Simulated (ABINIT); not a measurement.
# Completion of the band sum in GW: KF (Carobbiite), part 2 of 2

Can a closure trick stand in for empty bands in GW on KF (Carobbiite)?

ABINIT 10.8.3.22 (patched build); PBE and many-body steps on it, plane waves. Known limits of the many-body steps: not at the basis limit; coarse k mesh.

So far. Step 4 (48 bands): The gap on the mesh goes from 6.20 eV to 9.54 eV, a correction of +3.34 eV. Step 6 (16 bands): Against G0W0 in ABINIT (4×4×4 mesh, 48 bands, screening to 122.5 eV, Godby-Needs plasmon pole), the gap moves by +0.681 eV.

## (7) Screening, 4×4×4 mesh, 16 bands, screening to 122.5 eV

This step: RPA screening on PBE, plane waves, norm-conserving pseudopotentials.

run.abi reads:

```
acell 3*1.0 Angstrom
rprim 
  -0.000000000000 2.671850000000 2.671850000000
  2.671850000000 -0.000000000000 2.671850000000
  2.671850000000 2.671850000000 0.000000000000
ntypat 2
znucl 19 9
natom 2
typat 1 2
xred 
  0.000000000000 0.000000000000 0.000000000000
  0.500000000000 0.500000000000 0.500000000000
pp_dirpath "pseudos"
pseudos "K.upf, F.upf"
ecut 36
ngkpt 4 4 4
nshiftk 1
shiftk 0 0 0
kptopt 1
chksymbreak 0
istwfk *1
occopt 1
irdwfk 1
optdriver 3
nband 16
ecuteps 4.5
inclvkb 2
awtr 1
symchi 1
gwcomp 1
gwencomp 1.5
indata_prefix "in"
outdata_prefix "out"
tmpdata_prefix "tmp"
```

On the command line:

```bash
abinit run.abi > log
```

Numbers of over 12 decimals in the logs are rounded to 6 here.

What it wrote:

```text
.Version 10.8.3.22 of ABINIT. v10.8.2 released Aug 2026.

 Symmetries : space group Fm -3 m (#225); Bravais cF (face-center cubic)
[... echo of the input left out ...]
== DATASET  1 ==================================================================
-   mpi_nproc: 1, omp_nthreads: -1 (-1 if OMP is not activated)

--- !DatasetInfo
iteration_state: {dtset: 1, }
dimensions: {natom: 2, nkpt: 8, mband: 16, nsppol: 1, nspinor: 1, nspden: 1, mpw: 2685, }
cutoff_energies: {ecut:  36.0, pawecutdg:  -1.0, }
[...]
--------------------------------------------------------------------------------
[... chi0 elements left out ...]
 For q-point:  0.000010 0.000020 0.000030
  dielectric constant =   1.7942
  dielectric constant without local fields =   1.9419

  Average fulfillment of the sum rule on Im[epsilon] for q-point    1 :     98.14  [%]
[... wings left out ...]
  q-point number  2        q = ( 0.250000, 0.000000, 0.000000) [r.l.u.]
--------------------------------------------------------------------------------
[... chi0 elements left out ...]
  Average fulfillment of the sum rule on Im[epsilon] for q-point    2 :    108.44  [%]

 [... 6 further q-points ...]
```

It took 11 s on 1 MPI rank of Arm Neoverse V2, shared host; peak memory 0.14 GiB.

This step gave:

| Item | Value |
| --- | --- |
| ε∞ with local fields, on this mesh, along the program's q direction | 1.794 |
| the same without local fields | 1.942 |
| plasma frequency | 24.05 eV |
| plane waves in the screening matrix | 113 |

## (8) 16 bands, completed

This step: G0W0 on PBE, plane waves, norm-conserving pseudopotentials.

Edit run.abi of step 7 so:

```diff
@@ -23,8 +23,15 @@
 irdwfk 1
-optdriver 3
+optdriver 4
 nband 16
+gwcalctyp 0
+ecutsigx 36
+symsigma 1
+nkptgw 1
+kptgw 
+  0.0000000000 0.0000000000 0.0000000000
+bdgw 
+  6 12
 ecuteps 4.5
-inclvkb 2
-awtr 1
-symchi 1
+irdscr 1
+ppmodel 1
 gwcomp 1
```

On the command line:

```bash
abinit run.abi > log
```

What it wrote:

```text
.Version 10.8.3.22 of ABINIT. v10.8.2 released Aug 2026.

 Symmetries : space group Fm -3 m (#225); Bravais cF (face-center cubic)
[... echo of the input left out ...]
== DATASET  1 ==================================================================
-   mpi_nproc: 1, omp_nthreads: -1 (-1 if OMP is not activated)

--- !DatasetInfo
iteration_state: {dtset: 1, }
dimensions: {natom: 2, nkpt: 8, mband: 16, nsppol: 1, nspinor: 1, nspden: 1, mpw: 2685, }
cutoff_energies: {ecut:  36.0, pawecutdg:  -1.0, }
[...]
10  10.825 -10.841  -4.968  -2.842   0.911  -0.098  -8.080   2.761  13.586
       11  10.825 -10.841  -4.968  -2.842   0.911  -0.098  -8.080   2.761  13.586
       12  10.825 -10.841  -4.968  -2.842   0.911  -0.098  -8.080   2.761  13.586

== END DATASET(S) ==============================================================
================================================================================

 -outvars: echo values of variables after computation  --------
           etotal      0.0000000000E+00
            nband          16
             nkpt           8
          spgroup         225
 [... the other variables as echoed above ...]

 Calculation completed.
```

Elapsed: 2.6 s, on 1 MPI rank; peak memory 0.17 GiB.

This step gave:

| Property | Result |
| --- | --- |
| G0W0 gap on the points computed | 10.14 eV |
| starting gap on the mesh | 6.200 eV |
| k of the valence top | 0, 0, 0 |
| k of the conduction bottom | 0, 0, 0 |
| least direct G0W0 gap on the computed points | 10.14 eV |

Against G0W0 in ABINIT (4×4×4 mesh, 48 bands, screening to 122.5 eV, Godby-Needs plasmon pole), the gap moves by +0.594 eV.

## (9) Screening, 4×4×4 mesh, 22 bands, screening to 122.5 eV

This step: RPA screening on PBE, plane waves, norm-conserving pseudopotentials.

Edit run.abi of step 8 so:

```diff
@@ -23,17 +23,8 @@
 irdwfk 1
-optdriver 4
-nband 16
-gwcalctyp 0
-ecutsigx 36
-symsigma 1
-nkptgw 1
-kptgw 
-  0.0000000000 0.0000000000 0.0000000000
-bdgw 
-  6 12
+optdriver 3
+nband 22
 ecuteps 4.5
-irdscr 1
-ppmodel 1
-gwcomp 1
-gwencomp 1.5
+inclvkb 2
+awtr 1
+symchi 1
 indata_prefix "in"
```

On the command line:

```bash
abinit run.abi > log
```

What it wrote:

```text
.Version 10.8.3.22 of ABINIT. v10.8.2 released Aug 2026.

 Symmetries : space group Fm -3 m (#225); Bravais cF (face-center cubic)
[... echo of the input left out ...]
== DATASET  1 ==================================================================
-   mpi_nproc: 1, omp_nthreads: -1 (-1 if OMP is not activated)

--- !DatasetInfo
iteration_state: {dtset: 1, }
dimensions: {natom: 2, nkpt: 8, mband: 22, nsppol: 1, nspinor: 1, nspden: 1, mpw: 2685, }
cutoff_energies: {ecut:  36.0, pawecutdg:  -1.0, }
[...]
--------------------------------------------------------------------------------
[... chi0 elements left out ...]
 For q-point:  0.000010 0.000020 0.000030
  dielectric constant =   1.8546
  dielectric constant without local fields =   2.0403

  Average fulfillment of the sum rule on Im[epsilon] for q-point    1 :     23.52  [%]
[... wings left out ...]
  q-point number  2        q = ( 0.250000, 0.000000, 0.000000) [r.l.u.]
--------------------------------------------------------------------------------
[... chi0 elements left out ...]
  Average fulfillment of the sum rule on Im[epsilon] for q-point    2 :     44.31  [%]

 [... 6 further q-points ...]
```

The job ended after 5.9 s (1 MPI rank; peak memory 0.14 GiB).

Numbers from this step:

| Quantity | Value |
| --- | --- |
| ε∞ with local fields, on this mesh, along the program's q direction | 1.855 |
| the same without local fields | 2.040 |
| plasma frequency | 24.05 eV |
| plane waves in the screening matrix | 113 |

## (10) 22 bands

This step: G0W0 on PBE, plane waves, norm-conserving pseudopotentials.

Edit run.abi of step 9 so:

```diff
@@ -23,8 +23,15 @@
 irdwfk 1
-optdriver 3
+optdriver 4
 nband 22
+gwcalctyp 0
+ecutsigx 36
+symsigma 1
+nkptgw 1
+kptgw 
+  0.0000000000 0.0000000000 0.0000000000
+bdgw 
+  6 12
 ecuteps 4.5
-inclvkb 2
-awtr 1
-symchi 1
+irdscr 1
+ppmodel 1
 indata_prefix "in"
```

On the command line:

```bash
abinit run.abi > log
```

What it wrote:

```text
.Version 10.8.3.22 of ABINIT. v10.8.2 released Aug 2026.

 Symmetries : space group Fm -3 m (#225); Bravais cF (face-center cubic)
[... echo of the input left out ...]
== DATASET  1 ==================================================================
-   mpi_nproc: 1, omp_nthreads: -1 (-1 if OMP is not activated)

--- !DatasetInfo
iteration_state: {dtset: 1, }
dimensions: {natom: 2, nkpt: 8, mband: 22, nsppol: 1, nspinor: 1, nspden: 1, mpw: 2685, }
cutoff_energies: {ecut:  36.0, pawecutdg:  -1.0, }
[...]
10  10.825 -10.841  -4.968  -2.038   0.900  -0.111  -7.390   3.451  14.276
       11  10.825 -10.841  -4.968  -2.038   0.900  -0.111  -7.390   3.451  14.276
       12  10.825 -10.841  -4.968  -2.038   0.900  -0.111  -7.390   3.451  14.276

== END DATASET(S) ==============================================================
================================================================================

 -outvars: echo values of variables after computation  --------
           etotal      0.0000000000E+00
            nband          22
             nkpt           8
          spgroup         225
 [... the other variables as echoed above ...]

 Calculation completed.
```

The job ended after 2.8 s (1 MPI rank; peak memory 0.18 GiB).

This step gave:

```
G0W0 gap on the points computed              : 9.808 eV
starting gap on the mesh                     : 6.200 eV
k of the valence top                         : 0, 0, 0
k of the conduction bottom                   : 0, 0, 0
least direct G0W0 gap on the computed points : 9.808 eV
```

Against G0W0 in ABINIT (4×4×4 mesh, 48 bands, screening to 122.5 eV, Godby-Needs plasmon pole), the gap moves by +0.266 eV.

## (11) Screening, 4×4×4 mesh, 22 bands, screening to 122.5 eV

This step: RPA screening on PBE, plane waves, norm-conserving pseudopotentials.

Edit run.abi of step 10 so:

```diff
@@ -23,15 +23,10 @@
 irdwfk 1
-optdriver 4
+optdriver 3
 nband 22
-gwcalctyp 0
-ecutsigx 36
-symsigma 1
-nkptgw 1
-kptgw 
-  0.0000000000 0.0000000000 0.0000000000
-bdgw 
-  6 12
 ecuteps 4.5
-irdscr 1
-ppmodel 1
+inclvkb 2
+awtr 1
+symchi 1
+gwcomp 1
+gwencomp 2
 indata_prefix "in"
```

On the command line:

```bash
abinit run.abi > log
```

What it wrote:

```text
.Version 10.8.3.22 of ABINIT. v10.8.2 released Aug 2026.

 Symmetries : space group Fm -3 m (#225); Bravais cF (face-center cubic)
[... echo of the input left out ...]
== DATASET  1 ==================================================================
-   mpi_nproc: 1, omp_nthreads: -1 (-1 if OMP is not activated)

--- !DatasetInfo
iteration_state: {dtset: 1, }
dimensions: {natom: 2, nkpt: 8, mband: 22, nsppol: 1, nspinor: 1, nspden: 1, mpw: 2685, }
cutoff_energies: {ecut:  36.0, pawecutdg:  -1.0, }
[...]
--------------------------------------------------------------------------------
[... chi0 elements left out ...]
 For q-point:  0.000010 0.000020 0.000030
  dielectric constant =   1.8616
  dielectric constant without local fields =   2.0403

  Average fulfillment of the sum rule on Im[epsilon] for q-point    1 :    105.60  [%]
[... wings left out ...]
  q-point number  2        q = ( 0.250000, 0.000000, 0.000000) [r.l.u.]
--------------------------------------------------------------------------------
[... chi0 elements left out ...]
  Average fulfillment of the sum rule on Im[epsilon] for q-point    2 :    107.01  [%]

 [... 6 further q-points ...]
```

Elapsed: 13 s, on 1 MPI rank; peak memory 0.15 GiB.

Numbers from this step:

| Quantity | Value |
| --- | --- |
| ε∞ with local fields, on this mesh, along the program's q direction | 1.862 |
| the same without local fields | 2.040 |
| plasma frequency | 24.05 eV |
| plane waves in the screening matrix | 113 |

## (12) 22 bands, completed

This step: G0W0 on PBE, plane waves, norm-conserving pseudopotentials.

Edit run.abi of step 11 so:

```diff
@@ -23,8 +23,15 @@
 irdwfk 1
-optdriver 3
+optdriver 4
 nband 22
+gwcalctyp 0
+ecutsigx 36
+symsigma 1
+nkptgw 1
+kptgw 
+  0.0000000000 0.0000000000 0.0000000000
+bdgw 
+  6 12
 ecuteps 4.5
-inclvkb 2
-awtr 1
-symchi 1
+irdscr 1
+ppmodel 1
 gwcomp 1
```

On the command line:

```bash
abinit run.abi > log
```

What it wrote:

```text
.Version 10.8.3.22 of ABINIT. v10.8.2 released Aug 2026.

 Symmetries : space group Fm -3 m (#225); Bravais cF (face-center cubic)
[... echo of the input left out ...]
== DATASET  1 ==================================================================
-   mpi_nproc: 1, omp_nthreads: -1 (-1 if OMP is not activated)

--- !DatasetInfo
iteration_state: {dtset: 1, }
dimensions: {natom: 2, nkpt: 8, mband: 22, nsppol: 1, nspinor: 1, nspden: 1, mpw: 2685, }
cutoff_energies: {ecut:  36.0, pawecutdg:  -1.0, }
[...]
10  10.825 -10.841  -4.968  -2.925   0.902  -0.109  -8.183   2.658  13.483
       11  10.825 -10.841  -4.968  -2.925   0.902  -0.109  -8.183   2.658  13.483
       12  10.825 -10.841  -4.968  -2.925   0.902  -0.109  -8.183   2.658  13.483

== END DATASET(S) ==============================================================
================================================================================

 -outvars: echo values of variables after computation  --------
           etotal      0.0000000000E+00
            nband          22
             nkpt           8
          spgroup         225
 [... the other variables as echoed above ...]

 Calculation completed.
```

The job ended after 3 s (1 MPI rank; peak memory 0.17 GiB).

This step gave:

- G0W0 gap on the points computed: 9.84 eV
- starting gap on the mesh: 6.200 eV
- k of the valence top: 0, 0, 0
- k of the conduction bottom: 0, 0, 0
- least direct G0W0 gap on the computed points: 9.84 eV

Against G0W0 in ABINIT (4×4×4 mesh, 48 bands, screening to 122.5 eV, Godby-Needs plasmon pole), the gap moves by +0.298 eV.

## (13) Side by side

Times are wall times on 1 MPI rank of Arm Neoverse V2, shared host, good to a factor of about two. A run's time includes the screening step that it read.

```
                run   mesh  bands  screening cutoff (eV)  DFT gap (eV)  gap on the mesh (eV)  direct (eV)  ε∞ used   time
           48 bands  4×4×4     48                  122.5         6.200                 9.542        9.542     1.89   17 s
           16 bands  4×4×4     16                  122.5         6.200                10.223       10.223     1.78  6.7 s
16 bands, completed  4×4×4     16                  122.5         6.200                10.136       10.136     1.79   14 s
           22 bands  4×4×4     22                  122.5         6.200                 9.808        9.808     1.85  8.7 s
22 bands, completed  4×4×4     22                  122.5         6.200                 9.840        9.840     1.86   16 s
```

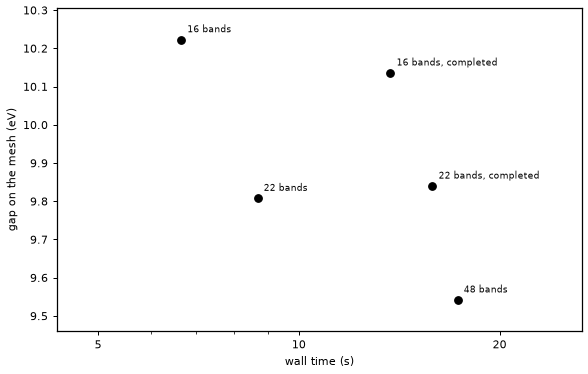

Result against wall time.

## (14) Outcome

```json
{
  "48 bands": "9.542 eV",
  "16 bands": "10.223 eV",
  "16 bands, completed": "10.136 eV",
  "22 bands": "9.808 eV",
  "22 bands, completed": "9.840 eV"
}
```

In words: 16 bands: +0.681 eV against 48 bands. 16 bands, completed: +0.594 eV against 48 bands. 22 bands: +0.266 eV against 48 bands. 22 bands, completed: +0.298 eV against 48 bands. The row with most bands is itself short of the limit, so it is no exact reference, and agreement of a truncated run with it can be a cancellation between the edges. In the G0W0 runs levels were corrected at 1 k point alone, so a gap called «on the mesh» is the least over those, and an edge elsewhere would be missed. The 4×4×4 mesh is coarse for this cell, which bears on the long-range parts of exchange and screening.

[Paths, hosts, dates, memory and timing lines, banners, echoed tables and standing remarks are left out of the program output.]

[Logs are printed without paths, hosts, clocks, repeated set-up lines and the standing remarks that a program may print on its own settings, such as how far it seeks lower states.]

[Runs of the session that timed out or met a known fault of the program may be left out.]

[Hosts, paths, dates, database ids (printed as entryN), source tags and the programs' standing remarks are cut or masked in the printed files.]

[G0W0 gaps are taken among the corrected bands and points alone; a level outside them can change the order at an edge.]

[Where the unnamed code stands beside ABINIT at settings called matched, ABINIT's density can come from a denser mesh and the files from another edition; pairs whose starting gaps differed by over 0.03 eV were left out, so agreement reads better than it is.]
